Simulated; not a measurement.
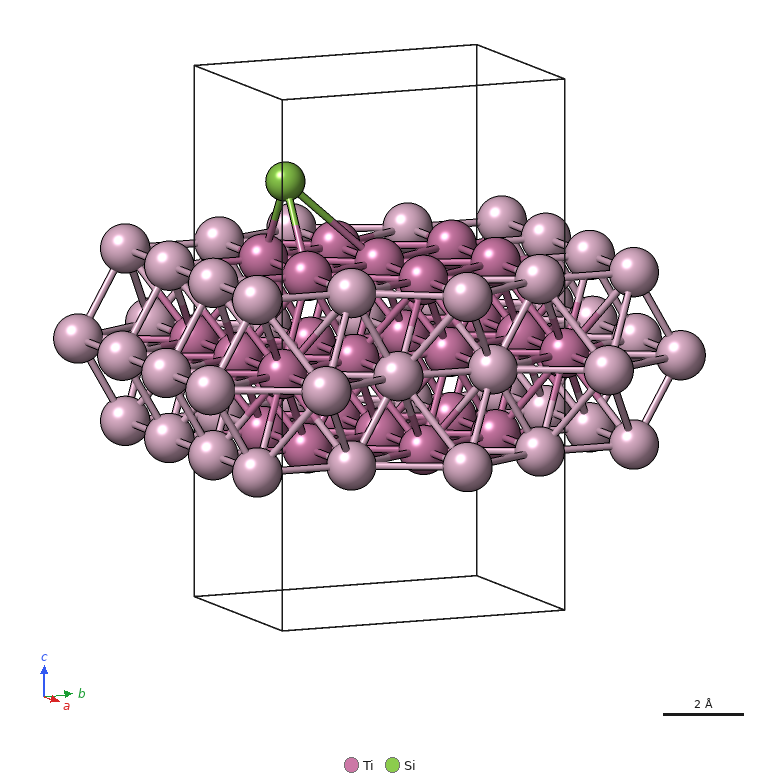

The input geometry (ball-and-stick view of the cell of the calculation, with the vacuum cut short, seen slightly off an axis; neighbours outside the cell are drawn fainter).

## Ti18Si: single-point calculation (part 1 of 3)

System: Ti18Si (slab, 19 atoms in the cell).
Method: DFT, PBE, dispersion d3bj, plane waves, PAW, PAW set soft_1, no spin polarisation.

The structure derives from a Materials Project entry. Some settings of this run were made unusual or wrong on purpose.

The input
```yaml
crystal:
  lattice:
    - [5.5706966049, 0.0, 0.0]
    - [0.0, 7.7847098564, 0.0]
    - [0.0, 0.0, 21.5200068025]
  atoms:
    - { symbol: Ti, position: [0.0, 0.5, 0.1858735472] }
    - { symbol: Ti, position: [0.5, 0.5, 0.1858735472] }
    - { symbol: Ti, position: [0.25, 0.1666666667, 0.1858735472] }
    - { symbol: Ti, position: [0.75, 0.1666666667, 0.1858735472] }
    - { symbol: Ti, position: [0.25, 0.8333333333, 0.1858735472] }
    - { symbol: Ti, position: [0.75, 0.8333333333, 0.1858735472] }
    - { symbol: Ti, position: [0.0, 0.0, 0.288768419] }
    - { symbol: Ti, position: [0.5, 0.0, 0.288768419] }
    - { symbol: Ti, position: [0.25, 0.6672597319, 0.2880966778] }
    - { symbol: Ti, position: [0.75, 0.6672597319, 0.2880966778] }
    - { symbol: Ti, position: [0.25, 0.3327402681, 0.2880966778] }
    - { symbol: Ti, position: [0.75, 0.3327402681, 0.2880966778] }
    - { symbol: Ti, position: [0.0, 0.5, 0.3885221775] }
    - { symbol: Ti, position: [0.5, 0.5, 0.3885221775] }
    - { symbol: Ti, position: [0.25, 0.1667007587, 0.3912641329] }
    - { symbol: Ti, position: [0.75, 0.1667007587, 0.3912641329] }
    - { symbol: Ti, position: [0.25, 0.8332992413, 0.3912641329] }
    - { symbol: Ti, position: [0.75, 0.8332992413, 0.3912641329] }
    - { symbol: Si, position: [0.5, 0.1667007587, 0.4934945839] }
basis:
  ecutwfc: 420
kpoints:
  mp_grid: { grid: [5, 4, 1] }
hamiltonian:
  xc: pbe
  pseudopotentials: { kind: paw, paw: { folder: soft_1 } }
  dispersion: d3bj
scf:
  occupations: { method: fixed }
  max_iter: 75
output:
  forces: true
  eigenvalues: true
efield:
  axis: 3
  dipole_correction: true
  ramp_width: 0.04
```

Machine: 4 threads of Arm Neoverse V1, 24 GiB of memory available, shared host.

Command:
```bash
dft run input.yaml --threads 4 --pin off --max-ram 12288MiB --backend cpu --events-out ev --progress --plain --runs-dir out
```

What the program printed
```
Engine: dft, aarch64-unknown-linux-gnu
Pseudopotentials: kind: paw
Pseudopotential: Ti, paw, valence charge 12, recommended cutoff 420 eV (normal), [file]
Pseudopotential: Si, paw, valence charge 4, recommended cutoff 420 eV (normal), [file]
Functional definition: PBE
  parameter kappa = 0.804
  parameter beta = 0.06672455060314922
  exchange = pbe_x(kappa = kappa, mu = beta*pi^2/3)
  correlation = pbe_c(beta = beta)
Crystal: 19 atoms, lattice volume = 933.242 Å³
Basis set: ecut = 420 eV, 18203 PW (Γ), exchange–correlation on 80×108×288 points (8 copies of the dense FFT grid, shifted against one another)
Bands: 132, of which v1, the nominal top of the filled ones, is band 110 counted from 1 (109 counted from 0)
Symmetry: 2 space group operations
Space group: Pm (ITA 6), of the structure as read, at distance tolerance 9.8e-5 Å
k-points: 9 of 20 (time reversal used)
Non-local potential: Ti, projectors of the file, l = 0: 3, l = 1: 2, l = 2: 3, l = 3: 1
Non-local potential: Si, projectors of the file, l = 0: 2, l = 1: 2, l = 2: 1
PAW form: soft (Blöchl's): semilocal exchange-correlation on the pseudo side does not see the compensation charge
PAW one-centre angular grid: Ti, 590 points (default); XC on 64 Gauss nodes
PAW one-centre angular grid: Si, 110 points (default); XC on 64 Gauss nodes
Initial density: superposition of atomic densities (neutral atoms: chi_scale 0, normalization atom)
Initial wavefunctions: pseudopotential atomic-orbital guess
Functional: x = pbe(κ = 0.804, μ = 0.2195149727645171), c = pbe(β = 0.06672455060314922)
```

The run behind this (19 atoms in its input) took 1.8 min on 4 threads of Arm Neoverse V1. The machine was shared with other jobs. The program was a development build.
